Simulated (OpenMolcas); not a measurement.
## Run report: Cu³⁺, multiconfigurational calculation

- system: Cu³⁺, among 6 point charges of −2.2 e at 2.03 Å, tetragonal octahedron (D4h), axial distortion 1.19, whose field is part of the energies.
- method: state-averaged CASSCF, active space 8 electrons in the shell 3d, basis ANO-RCC-VDZP, DKH2 scalar Hamiltonian, spin-orbit coupling by RASSI with atomic mean-field integrals (OpenMolcas)

## The program's output (extracts)
```
--- SEWARD ---
Basis set label: CU.ANO-RCC...5S4P2D1F.

      Electronic valence basis set:
      ------------------
      Associated Effective Charge  29.000000 au
      Associated Actual Charge     29.000000 au
      Nuclear Model: Point charge

      Shell  nPrim  nBasis  Cartesian Spherical Contaminant
         s      21       5        X
         p      15       4        X
         d      10       2                 X
         f       6       1                 X
                  Relativistic Douglas-Kroll-Hess integrals:
                    - DKH order of Hamiltonian: 2
                    - DKH order of Properties : 0
                  Atomic mean-field integrals
--- RASSCF ---
Wave function specifications:
      -----------------------------

      Number of closed shell electrons          18
      Number of electrons in active shells       8
      Max number of holes in RAS1 space          0
      Max nr of electrons in RAS3 space          0
      Number of inactive orbitals                9
      Number of active orbitals                  5
      Number of secondary orbitals              20
      Spin quantum number                      1.0
      State symmetry                             1
Orbital specifications:
      -----------------------

      Symmetry species                           1   2
                                                ag  au
      Frozen orbitals                            0   0
      Inactive orbitals                          3   6
      Active orbitals                            5   0
      RAS1 orbitals                              0   0
      RAS2 orbitals                              5   0
      RAS3 orbitals                              0   0
      Secondary orbitals                         7  13
      Deleted orbitals                           0   0
      Number of basis functions                 15  19
      Number of CSFs                            10
      Number of root(s) required                10
      Iter CI   SX   CI       RASSCF       Energy    max ROT     max BLB   max BLB  Level Ln srch  Step   QN
          iter iter root      energy       change     param      element    value   shift minimum  type update
 Nr of preliminary CI iterations:   1
      Total energies have been shifted. Add                -1000.00 au
        1   1    6    0  -660.24353525    0.00E+00  -1.54E-01*   8  15 1  7.98E-01*  0.00   0.00    SX    NO
        2   1    7    0  -660.54928438   -3.06E-01* -7.95E-02    6  12 2  4.87E-01*  0.09   0.00    SX    NO
        3   1    6    0  -660.60307391   -5.38E-02*  6.17E-02    4  10 2 -2.72E-01*  0.00   0.00    SX    NO
        4   1    7    0  -660.62591022   -2.28E-02* -4.93E-02    6  12 2  2.19E-01*  0.00   0.00    SX    NO
        5   1    6    0  -660.63581411   -9.90E-03* -2.02E-02    4  10 2 -1.76E-01*  0.00   0.55    LS   YES
        6   1    6    0  -660.65789706   -2.21E-02*  2.40E-03    8  15 1  1.59E-02*  0.00   1.10    QN   YES
        7   1    5    0  -660.65809261   -1.96E-04* -1.04E-04    6  12 2  1.02E-03*  0.00   0.97    QN   YES
        8   1    4    0  -660.65809297   -3.63E-07* -2.81E-05    6  12 2  9.04E-05   0.00   1.07    QN   YES
        9   1    3    0  -660.65809297   -5.02E-09  -4.99E-06    8  15 1  9.24E-06   0.00   1.11    QN   YES
      Convergence after  9 iterations
       10   1    3    0  -660.65809297   -9.05E-11  -4.99E-06    4  10 2 -1.49E-06   0.00   1.11    QN   YES
      Natural orbitals and occupation numbers for root  1
      sym 1:   2.000000   2.000000   1.000000   1.000000   2.000000
      Natural orbitals and occupation numbers for root  2
      sym 1:   1.096864   1.903136   2.000000   1.903136   1.096864
      Natural orbitals and occupation numbers for root  3
      sym 1:   1.903136   1.903136   2.000000   1.096864   1.096864
::    RASSCF root number  1 Total energy:  -1660.70051525
::    RASSCF root number  2 Total energy:  -1660.69375321
::    RASSCF root number  3 Total energy:  -1660.69375321
::    RASSCF root number  4 Total energy:  -1660.68780713
::    RASSCF root number  5 Total energy:  -1660.68181887
::    RASSCF root number  6 Total energy:  -1660.68181887
::    RASSCF root number  7 Total energy:  -1660.68180802
::    RASSCF root number  8 Total energy:  -1660.59855002
::    RASSCF root number  9 Total energy:  -1660.58055258
::    RASSCF root number 10 Total energy:  -1660.58055258
--- RASSCF ---
Wave function specifications:
      -----------------------------

      Number of closed shell electrons          18
      Number of electrons in active shells       8
      Max number of holes in RAS1 space          0
      Max nr of electrons in RAS3 space          0
      Number of inactive orbitals                9
      Number of active orbitals                  5
      Number of secondary orbitals              20
      Spin quantum number                      0.0
      State symmetry                             1
Orbital specifications:
      -----------------------

      Symmetry species                           1   2
                                                ag  au
      Frozen orbitals                            0   0
      Inactive orbitals                          3   6
      Active orbitals                            5   0
      RAS1 orbitals                              0   0
      RAS2 orbitals                              5   0
      RAS3 orbitals                              0   0
      Secondary orbitals                         7  13
      Deleted orbitals                           0   0
      Number of basis functions                 15  19
      Number of CSFs                            15
      Number of root(s) required                15
      Iter CI   SX   CI       RASSCF       Energy    max ROT     max BLB   max BLB  Level Ln srch  Step   QN
          iter iter root      energy       change     param      element    value   shift minimum  type update
 Nr of preliminary CI iterations:   1
      Total energies have been shifted. Add                -1000.00 au
        1   1    5    0  -660.56140822    0.00E+00   2.73E-03    6  13 1 -1.06E-02*  0.00   0.00    SX    NO
        2   1    6    0  -660.56148610   -7.79E-05* -1.73E-03    6  10 2 -1.10E-02*  0.00   0.00    SX    NO
        3   1    6    0  -660.56150533   -1.92E-05* -1.55E-03    6  10 2  7.78E-03*  0.00   0.00    SX    NO
        4   1    6    0  -660.56151818   -1.29E-05* -1.31E-03    5  11 2 -6.83E-03*  0.00   0.00    SX    NO
        5   1    6    0  -660.56152751   -9.32E-06* -5.97E-04    5  11 2  5.76E-03*  0.00   0.54    LS   YES
        6   1    3    0  -660.56155125   -2.37E-05* -3.04E-06    6  13 1 -1.82E-05   0.00   1.00    QN   YES
        7   1    3    0  -660.56155125   -4.30E-10  -5.91E-07    5  11 2 -2.54E-06   0.00   1.06    QN   YES
      Convergence after  7 iterations
        8   1    3    0  -660.56155125   -4.09E-12  -5.91E-07    6  10 2 -3.17E-07   0.00   1.06    QN   YES
      Natural orbitals and occupation numbers for root  1
      sym 1:   1.877327   1.575212   1.705668   0.964465   1.877327
      Natural orbitals and occupation numbers for root  2
      sym 1:   1.791907   1.208093   2.000000   1.208093   1.791907
      Natural orbitals and occupation numbers for root  3
      sym 1:   1.430016   2.000000   1.569984   1.430016   1.569984
::    RASSCF root number  1 Total energy:  -1660.61589601
::    RASSCF root number  2 Total energy:  -1660.60750149
::    RASSCF root number  3 Total energy:  -1660.60697422
::    RASSCF root number  4 Total energy:  -1660.60697422
::    RASSCF root number  5 Total energy:  -1660.59882227
::    RASSCF root number  6 Total energy:  -1660.57905348
::    RASSCF root number  7 Total energy:  -1660.57700498
::    RASSCF root number  8 Total energy:  -1660.56070472
::    RASSCF root number  9 Total energy:  -1660.56070472
::    RASSCF root number 10 Total energy:  -1660.55126505
::    RASSCF root number 11 Total energy:  -1660.54857265
::    RASSCF root number 12 Total energy:  -1660.54757519
::    RASSCF root number 13 Total energy:  -1660.54757519
::    RASSCF root number 14 Total energy:  -1660.54710852
::    RASSCF root number 15 Total energy:  -1660.36753611
--- RASSI ---
SPIN-FREE ENERGIES:
  (Shifted by EMIN (a.u.) =      -1660.7005152496)

 SF State       Relative EMIN(au)   Rel lowest level(eV)    D:o, cm**(-1)      L_eff

     1             0.0000000000        0.0000000000              0.0000         3.0
     2             0.0067620372        0.1840044050           1484.0956         3.0
     3             0.0067620372        0.1840044050           1484.0956         3.0
     4             0.0127081169        0.3458054780           2789.1093         3.0
     5             0.0186963823        0.5087544813           4103.3816         3.0
     6             0.0186963823        0.5087544813           4103.3816         3.0
     7             0.0187072283        0.5090496146           4105.7620         3.0
    11             0.0846192422        2.3026068824          18571.7770         2.2
    12             0.0930137646        2.5310334735          20414.1617         2.2
    13             0.0935410298        2.5453810927          20529.8830         2.1
    14             0.0935410298        2.5453810927          20529.8830         2.1
    15             0.1016929802        2.7672069639          22319.0294         2.1
     8             0.1019652305        2.7746152695          22378.7814         1.1
    10             0.1199626696        3.2643505385          26328.7627         1.0
     9             0.1199626696        3.2643505385          26328.7627         1.0
    16             0.1214617745        3.3051432590          26657.7782         4.0
    17             0.1235102675        3.3608855938          27107.3704         3.9
    18             0.1398105304        3.8044383453          30684.8646         4.0
    19             0.1398105304        3.8044383453          30684.8646         4.0
    20             0.1492501960        4.0613047319          32756.6318         3.9
    21             0.1519425959        4.1345686634          33347.5452         4.0
    22             0.1529400580        4.1617109917          33566.4629         4.0
    23             0.1529400580        4.1617109917          33566.4629         4.0
    24             0.1534067339        4.1744098887          33668.8864         4.0
    25             0.3329791410        9.0608240177          73080.4742         0.0
     Dipole printing threshold changed to   1.00000000E+00
Eigenvalues of complex Hamiltonian:
   -----------------------------------
  (Shifted by EMIN (a.u.) =      -1660.7005152496)

 SO State       Relative EMIN(au)   Rel lowest level(eV)    D:o, cm**(-1)     J-value

     1            -0.0031658882        0.0000000000              0.0000         2.9
     2            -0.0031658882        0.0000000000              0.0000         2.9
     3            -0.0030824435        0.0022706472             18.3140         3.3
     4             0.0011431918        0.1172560404            945.7337         2.0
     5             0.0015131055        0.1273219055           1026.9204         1.7
     6             0.0074283434        0.2882837297           2325.1651         2.5
     7             0.0074283434        0.2882837297           2325.1651         2.5
     8             0.0079034124        0.3012110151           2429.4307         3.3
     9             0.0107768558        0.3794013926           3060.0786         2.4
    10             0.0108108117        0.3803253812           3067.5311         3.0
    11             0.0108108117        0.3803253812           3067.5311         3.0
    12             0.0121304967        0.4162358379           3357.1684         1.7
    13             0.0121934178        0.4179480085           3370.9780         3.7
    14             0.0168451610        0.5445283903           4391.9177         2.8
    15             0.0168451610        0.5445283903           4391.9177         2.8
    16             0.0194983640        0.6167257210           4974.2284         2.9
    17             0.0201023383        0.6331607005           5106.7854         2.2
    18             0.0230204485        0.7125665241           5747.2366         1.4
    19             0.0240959564        0.7418325854           5983.2833         2.0
    20             0.0240959564        0.7418325854           5983.2833         2.0
    21             0.0253798205        0.7767683066           6265.0589         2.0
    22             0.0839404346        2.3702837952          19117.6281         2.0
    23             0.0911697187        2.5670026365          20704.2726         1.8
    24             0.0911697187        2.5670026365          20704.2726         1.8
    25             0.0922591609        2.5966478697          20943.3775         1.2
    26             0.0998956807        2.8044481582          22619.3998         1.1
    27             0.1027030687        2.8808410791          23235.5503         1.8
    28             0.1041734595        2.9208524502          23558.2638         1.5
    29             0.1041734595        2.9208524502          23558.2638         1.5
    30             0.1190851915        3.3266213485          26831.0106         1.1
    31             0.1200318011        3.3523799095          27038.7675         1.0
    32             0.1206799926        3.3700180983          27181.0290         1.2
    33             0.1206799926        3.3700180983          27181.0290         1.2
    34             0.1215797511        3.3945017748          27378.5032         1.5
    35             0.1219432684        3.4043935837          27458.2860         0.9
    36             0.1221604449        3.4103032590          27505.9508         1.1
    37             0.1241338396        3.4640020643          27939.0608         1.5
    38             0.1399731182        3.8950107911          31415.3807         2.9
    39             0.1399731182        3.8950107911          31415.3807         2.9
    40             0.1494792956        4.1536870573          33501.7455         3.4
    41             0.1521099900        4.2252718979          34079.1161         3.5
Weights of the five most important spin-orbit-free states for each spin-orbit state.

 SO State  Total energy (au)           Spin-free states, spin, and weights
 -------------------------------------------------------------------------------------------------------
    1        -0.003166       1 1.0  0.7826    3 1.0  0.1331    4 1.0  0.0634    2 1.0  0.0165    7 1.0  0.0029
    2        -0.003166       1 1.0  0.7826    2 1.0  0.1331    4 1.0  0.0634    3 1.0  0.0165    7 1.0  0.0029
    3        -0.003082       1 1.0  0.8082    2 1.0  0.0814    3 1.0  0.0814    6 1.0  0.0141    5 1.0  0.0141
    4         0.001143       2 1.0  0.4759    3 1.0  0.4759    7 1.0  0.0219    5 1.0  0.0124    6 1.0  0.0124
    5         0.001513       3 1.0  0.4752    2 1.0  0.4752    5 1.0  0.0242    6 1.0  0.0242   16 0.0  0.0012
    6         0.007428       3 1.0  0.7011    4 1.0  0.0937    1 1.0  0.0906    7 1.0  0.0750    6 1.0  0.0363
    7         0.007428       2 1.0  0.7011    4 1.0  0.0937    1 1.0  0.0906    7 1.0  0.0750    5 1.0  0.0363
    8         0.007903       4 1.0  0.3942    3 1.0  0.1551    2 1.0  0.1551    5 1.0  0.1467    6 1.0  0.1467
    9         0.010777       4 1.0  0.3728    2 1.0  0.3083    3 1.0  0.3083    6 1.0  0.0050    5 1.0  0.0050
   10         0.010811       4 1.0  0.4571    6 1.0  0.1553    5 1.0  0.1386    1 1.0  0.0955    3 1.0  0.0577
   11         0.010811       4 1.0  0.4571    5 1.0  0.1553    6 1.0  0.1386    1 1.0  0.0955    2 1.0  0.0577
   12         0.012130       2 1.0  0.3523    3 1.0  0.3523    1 1.0  0.1900    5 1.0  0.0511    6 1.0  0.0511
```

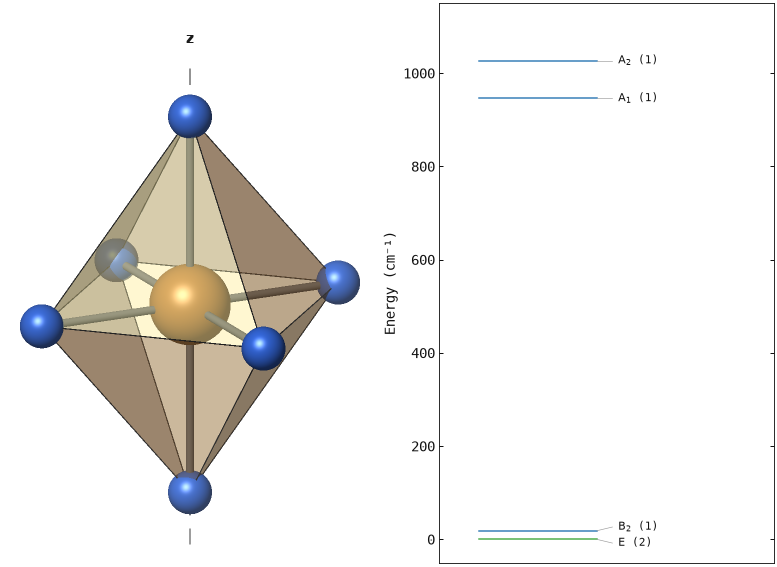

**Figure 1.** Cu³⁺ (3d⁸) among 6 point charges of −2.2 e at 2.03 Å, arranged as: tetragonal octahedron (D4h), axial distortion 1.19, with its levels. Labels give the representation in O, Td, D4 or D3 as the site allows (double group for half-integer spin) where it could be assigned and, in brackets, the degeneracy; spin-free states, where drawn, share the zero of the spin-orbit levels. The ground level is E, doubly degenerate, 100 % from states of spin multiplicity 3. Its principal g values are 0.00, 0.00 and 5.68, easy-axis. The next level lies at 18 cm⁻¹ (B₂).

## The input
```
&GATEWAY
Coord
1

Cu 0.0 0.0 0.0
Basis=ANO-RCC-VDZP
Group=XYZ
NoMove
AngMom=0.0 0.0 0.0
AMFI
XField
3 Angstrom 0
2.030000 0.000000 0.000000 -2.200000
0.000000 2.030000 0.000000 -2.200000
0.000000 0.000000 2.415700 -2.200000
&SEWARD
&RASSCF
FileOrb=start.orb
Symmetry=1
Spin=3
nActEl=8 0 0
Inactive=3 6
Ras2=5 0
CIRoot=10 10 1
SDav=10
CIMx=300
Iter=120 100
PrWF=0.3
OrbListing=Nothing
MaxOrb=0
>>> COPY $Project.JobIph JOB001
&RASSCF
FileOrb=start.orb
Symmetry=1
Spin=1
nActEl=8 0 0
Inactive=3 6
Ras2=5 0
CIRoot=15 15 1
SDav=15
CIMx=300
Iter=120 100
PrWF=0.3
OrbListing=Nothing
MaxOrb=0
>>> COPY $Project.JobIph JOB002
&RASSI
NrOfJobIphs=2 10 15
1 2 3 4 5 6 7 8 9 10
1 2 3 4 5 6 7 8 9 10 11 12 13 14 15
IphNames
JOB001
JOB002
EJob
SpinOrbit
DIPRint=1.0
SOCoupling=1000.0
Subsets=2
Property=9
'ANGMOM' 1 'ANGMOM' 2 'ANGMOM' 3 'MLTPL  1' 1 'MLTPL  1' 2 'MLTPL  1' 3
'AMFI' 1 'AMFI' 2 'AMFI' 3
SOProperty=3
'ANGMOM' 1 'ANGMOM' 2 'ANGMOM' 3
```

The file start.orb holds starting orbitals from an earlier step. A driver script formed the levels outside the program, from RASSI's spin-orbit matrix and the active-space energies, averaged over the components of each term or state.

## Results in brief

| quantity | value |
| --- | --- |
| outcome | converged |
| energy of the lowest spin-free term | −1660.70052 hartree |
| energy of the lowest spin-orbit level | −1660.70368 hartree |
| largest spread among components of a term | 0.0 cm⁻¹ |
| hardware | 1 CPU thread, shared host |
| wall time | 5.4 s |

## Remarks

Without dynamic correlation the splittings between terms come out too large, often by 20 to 50 %. To bear in mind: point charges lack covalency, field too small at true ligand charges.
